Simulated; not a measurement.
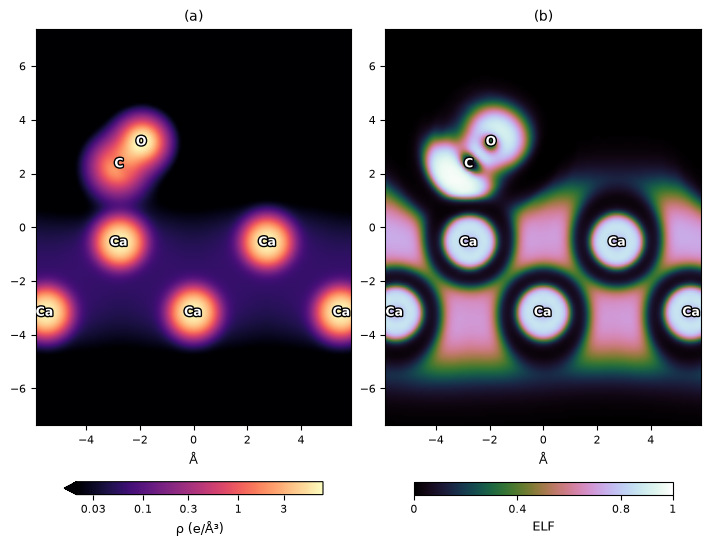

Figure 1: Ca₈CO (slab). (a) valence pseudo-density; (b) electron localisation function on the (11̄0) plane of the calculation cell, a cut from vacuum to vacuum.

Not relaxed (largest force 1.2 eV/Å).

Level of theory: DFT PBE, scalar-relativistic, plane waves, PAW.

The density is the valence pseudo-density of a PAW calculation; it isn't the true density close to the nuclei.

```
Ca C O
1.0
     7.81324    0.00000    0.00000
     0.00000    7.81324    0.00000
     0.00000    0.00000   20.60939
Ca C O
8 1 1
Direct
  0.25000 0.25000 0.19409
  0.25000 0.75000 0.19409
  0.75000 0.25000 0.19409
  0.75000 0.75000 0.19409
  0.00000 0.00000 0.32070
  0.00000 0.50000 0.32070
  0.50000 0.00000 0.32070
  0.50000 0.50000 0.32070
  0.00000 0.00000 0.46238
  0.07423 0.07423 0.50218
```

### Read the bonding off the picture.

The section cuts through Ca, C and O sites. C–O (1.16 Å): ρ is about 3.9 e/Å³ halfway; the ELF peaks at about 0.85 between the atoms. Ca–C (2.92 Å): ρ at the midpoint is about 0.1 e/Å³; the ELF peaks at about 0.95 in the valence shell of C, 0.8 Å from its nucleus, and drops to about 0.05 between the two atoms; no localised pair shows between them. The density dies away to nearly zero in the vacuum. The ELF also peaks beside O, away from the bonds: lone-pair regions. The features right at Ca lie inside the PAW spheres, where the map follows smoothed inner orbitals and isn't to be read closely.

### Does the calculation make it a metal, or give it a gap?

It is gapless in this calculation (a metal or semimetal).

Cost: the PBE single point behind this (10 atoms in its input) took 17 s on 4 threads of Arm Neoverse V1, with a peak memory of 1.8 GiB. Launch command: `dft run input.yaml --threads 4 --pin off --max-ram 12288MiB --backend cpu --events-out ev --progress --plain --runs-dir out`. The host was shared, and the program was a development build.
